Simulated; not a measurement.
# V_P in GaP by r²SCAN and HSE06

A P vacancy (V_P) in GaP (F4̄3m), in a supercell of 54 atoms, run with r²SCAN and with HSE06, both on r²SCAN geometries. Chemical potentials are those of the pure elements in each functional. For P this is the P-rich limit, where the defect costs the most; other conditions shift all charge states alike. Each panel has its own valence edge at zero. The table lists the levels that lie inside the gap in both.

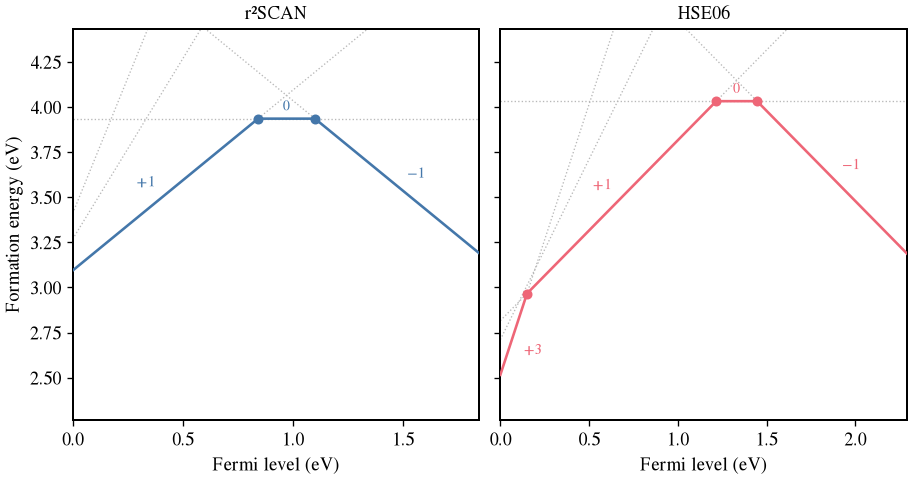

```
level above the valence edge (eV)  r²SCAN  HSE06
                          ε(+1/0)    0.84   1.22
                          ε(0/−1)    1.10   1.45
                              gap    1.85   2.29
```

The gap opens from 1.85 eV in r²SCAN to 2.29 eV in HSE06. Through the gap the lowest state goes +1 → 0 → −1 in r²SCAN and +3 → +1 → 0 → −1 in HSE06. Of the levels inside both gaps, counted from each one's valence edge, ε(+1/0) moves the most, up by 0.37 eV. Under these conditions the neutral defect costs 3.94 eV in r²SCAN and 4.03 eV in HSE06. Charge states from +3 to −1 were run. Levels within about 0.2 eV of a band edge can't be told from shallow ones in a cell of 54 atoms. Dotted lines continue the other charge states.

Values given without a source come from calculations.

Measured cost of this study's runs, whether or not they are used above, on shared hosts:

| run | level | formula | atoms | charge | k-mesh | cutoff | hardware | runs | wall time |
| --- | --- | --- | --- | --- | --- | --- | --- | --- | --- |
| cell relaxation | r2SCAN | GaP | 2 | 0 | 9×9×9 | 500 eV | 1 × NVIDIA GB200 (shared by up to 2 runs) with 32 threads of Arm Neoverse V2 | 1 | 1.6 s |
| SCF | r2SCAN | GaP | 2 to 54 | 0 | 1×1×1 to 9×9×9 | 500 eV | 1 × NVIDIA GB200 (shared by up to 2 runs) with 32 threads of Arm Neoverse V2 | 3 | 1 to 1.4 s each |
| relaxation of atoms | r2SCAN | Ga27P26; GaP | 2 to 53 | -1 to +3 | 2×2×2 to 6×6×6 | 500 eV | 1 × NVIDIA GB200 (shared by up to 2 runs) with 32 threads of Arm Neoverse V2 | 4 | 2 to 11 s each |
| relaxation of atoms | r2SCAN, spin-polarised | Ga27P26 | 53 | 0 to +2 | 2×2×2 | 500 eV | 1 × NVIDIA GB200 (shared by up to 2 runs) with 32 threads of Arm Neoverse V2 | 2 | 15 to 20 s each |
| SCF, from a saved state | r2SCAN | Ga27P26 | 53 | -1 to +3 | 2×2×2 | 500 eV | 1 × NVIDIA GB200 (shared by up to 2 runs) with 32 threads of Arm Neoverse V2 | 3 | 2.9 to 3.2 s each |
| SCF and fields at the nuclei, from a saved state | r2SCAN, spin-polarised | Ga27P26 | 53 | 0 to +2 | 2×2×2 | 500 eV | 1 × NVIDIA GB200 (shared by up to 2 runs) with 32 threads of Arm Neoverse V2 | 2 | 6.6 to 7 s each |
| SCF and bands | r2SCAN | GaP | 2 | 0 | 6×6×6 | 500 eV | 1 × NVIDIA GB200 (shared by up to 2 runs) with 32 threads of Arm Neoverse V2 | 1 | 1.8 s |
| place-levels (post-processing) | r2SCAN | Ga27P26 | 53 | 0 | – | – | 32 threads of Arm Neoverse V2 | 1 | 0.26 s |
| SCF | HSE06 | Ga27P26; GaP | 2 to 54 | -1 to +3 | 2×2×2 to 6×6×6 | 420 eV | 1 × NVIDIA GB200 (shared by up to 2 runs) with 32 threads of Arm Neoverse V2 | 5 | 3.1 to 24 s each |
| SCF and fields at the nuclei | HSE06, spin-polarised | Ga27P26 | 53 | 0 to +2 | 2×2×2 | 420 eV | 1 × NVIDIA GB200 (shared by up to 2 runs) with 32 threads of Arm Neoverse V2 | 2 | 43 to 44 s each |
| place-levels (post-processing) | HSE06 | Ga27P26 | 53 | 0 | – | – | 32 threads of Arm Neoverse V2 | 1 | 0.3 s |

Each time is that of one step. Some steps read the files of earlier runs, which need not all be listed here.
